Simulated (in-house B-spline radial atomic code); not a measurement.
# Sc¹⁷⁺: RPA and GW calculation

Sc¹⁷⁺, configuration [He] 2s2. Computed at this level: RPA, second-order and SOSEX correlation energies and G0W0 (contour deformation) on a non-relativistic mean field, all electrons, B-spline basis (in-house B-spline radial atomic code).

## Input file
```
Z = 21
electrons = 4.0
configuration = [He] 2s2
hamiltonian = nr
method = pbe,pbe
lmax = 9
spin_polarised = False
box_radius = 4.58
intervals = 45
ion_configuration = [He] 2s1
```

Hardware: 1 CPU thread, shared host.

The run was one of a batch that the task file lists, launched with:
```bash
python <driver script> task.json out
```

The program writes its results to a structured record and prints no log; tables and figures of this report are taken from that record.

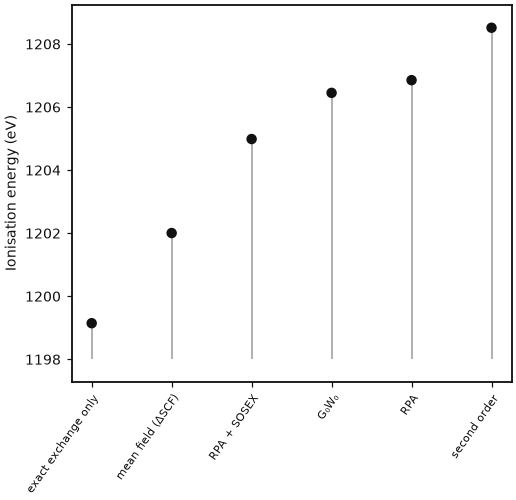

*Ionisation energy of Sc¹⁷⁺ ([He] 2s² → [He] 2s). All-electron spherical atom, non-relativistic, PBE start, no spin-orbit coupling, Breit or QED terms; computed with a B-spline radial code. Differences of total energies, each species on its own start, beside the G₀W₀ level.*

| Method | Ionisation energy (eV) |
| --- | --- |
| mean field (ΔSCF) | 1202.01 |
| exact exchange only | 1199.15 |
| second order | 1208.52 |
| RPA | 1206.85 |
| RPA + SOSEX | 1204.99 |
| G₀W₀ | 1206.45 |

The values run from 1199.15 eV (exact exchange only) to 1208.52 eV (second order).

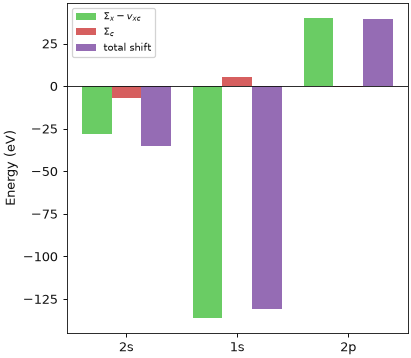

*Parts of the G₀W₀ correction to each level for Sc¹⁷⁺ ([He] 2s²). The quasi-particle equation is solved at full frequency; levels of low quasi-particle weight Z are left out. Σ columns are in eV, and Σc holds an estimate for the angular momenta beyond the basis.*

G₀W₀ moves the highest occupied level, 2s, from −1171.4 to −1206.5 eV (renormalisation factor Z = 0.96). The empty level 2p goes from −1127.7 to −1088.2 eV.

| Level | Mean field (eV) | Σx − vxc (eV) | Σc (eV) | Z | G₀W₀ (eV) |
| --- | --- | --- | --- | --- | --- |
| 2s | −1171.4 | −28.1 | −7.0 | 0.96 | −1206.5 |
| 1s | −5300.0 | −136.1 | 5.3 | 0.99 | −5430.9 |
| 2p | −1127.7 | 40.0 | −0.6 | 0.98 | −1088.2 |

## Results in brief

- outcome: converged
- mean-field total energy: −519.02943 hartree
- total energy with exact exchange alone: −519.06863 hartree
- exact exchange energy: −16.59887 hartree
- RPA correlation, extrapolated in the angular momentum of the empty orbitals: −0.52604 hartree
- RPA correlation, as summed: −0.52575 hartree
- direct second-order term: −0.78671 hartree
- second-order exchange term: 0.38947 hartree
- SOSEX term: 0.25978 hartree
- wall time: 0.8 s

## Notes

Caveats: relativity is absent.
